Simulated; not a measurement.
# Charge states of P_O in ZnO

P on an O site (P_O) in ZnO (P6₃mc), in a supercell of 72 atoms, by r²SCAN. Formation energies are given with chemical potentials of the pure elements. For O that is the O-rich limit. Other conditions shift all charge states alike, by an amount that depends on the compounds of P too. The solid line is the lowest formation energy, dotted lines continue each charge state, and the slope is the charge.

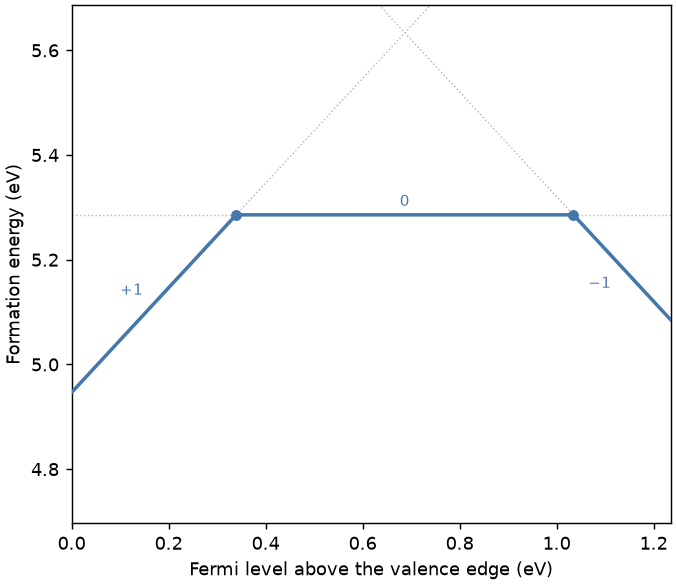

As the Fermi level rises through the gap, the lowest state goes +1 → 0 → −1. The transition levels are ε(+1/0) = 0.34 eV and ε(0/−1) = 1.03 eV, counted from the valence edge.

Charge states from +1 to −1 were run. The corrections for finite cell size reach 0.32 eV. The gap is 1.23 eV in r²SCAN, as a rule still less than the measured one. The chemical potential of P is that of the pure element; where a compound with the host's elements holds it more firmly, the true limit is lower, which raises all these energies alike and leaves the levels alone.

Values given without a source come from calculations.

Wall times in the study that this comes from, which may hold more runs than are used here, all on 8 threads of Arm Neoverse V1, shared host:

| run | level | formula | atoms | charge | k-mesh | cutoff | runs | wall time |
| --- | --- | --- | --- | --- | --- | --- | --- | --- |
| relaxation of atoms | r2SCAN | Zn36PO35 | 72 | -1 | 1×1×1 | 500 eV | 1 | 2.4 min |
| relaxation of atoms | r2SCAN, spin-polarised | Zn36PO35 | 72 | 0 | 1×1×1 | 500 eV | 1 | 7.6 min |
| relaxation of atoms | r2SCAN | Zn36PO35 | 72 | +1 | 1×1×1 | 500 eV | 1 | 5.7 min |
| relaxation of atoms | r2SCAN, spin-polarised | Zn36PO35 | 72 | +1 | 1×1×1 | 500 eV | 1 | 5.7 min |
| relaxation of atoms and bands | r2SCAN | ZnO | 4 | 0 | 3×3×2 | 500 eV | 1 | 4.1 s |
| SCF, from a saved state | r2SCAN | Zn36PO35 | 72 | -1 | 2×2×2 | 500 eV | 1 | 2 min |
| SCF, from a saved state | r2SCAN, spin-polarised | Zn36PO35 | 72 | 0 | 2×2×2 | 500 eV | 3 | 5.1 to 8.4 min each |
| SCF and fields at the nuclei, from a saved state | r2SCAN, spin-polarised | Zn36PO35 | 72 | 0 | 2×2×2 | 500 eV | 1 | 5.3 min |
| SCF, from a saved state | r2SCAN | Zn36PO35 | 72 | +1 | 2×2×2 | 500 eV | 1 | 3.4 min |
| SCF and fields at the nuclei, from a saved state | r2SCAN, spin-polarised | Zn36PO35 | 72 | +1 | 2×2×2 | 500 eV | 1 | 6 min |
| SCF and bands | r2SCAN | ZnO | 4 | 0 | 6×6×4 | 500 eV | 1 | 3.2 s |
| place-levels (post-processing) | r2SCAN | Zn36PO35 | 72 | 0 | – | – | 1 | 0.52 s |

Each time is that of one step. Some steps read the files of earlier runs, which need not all be listed here.
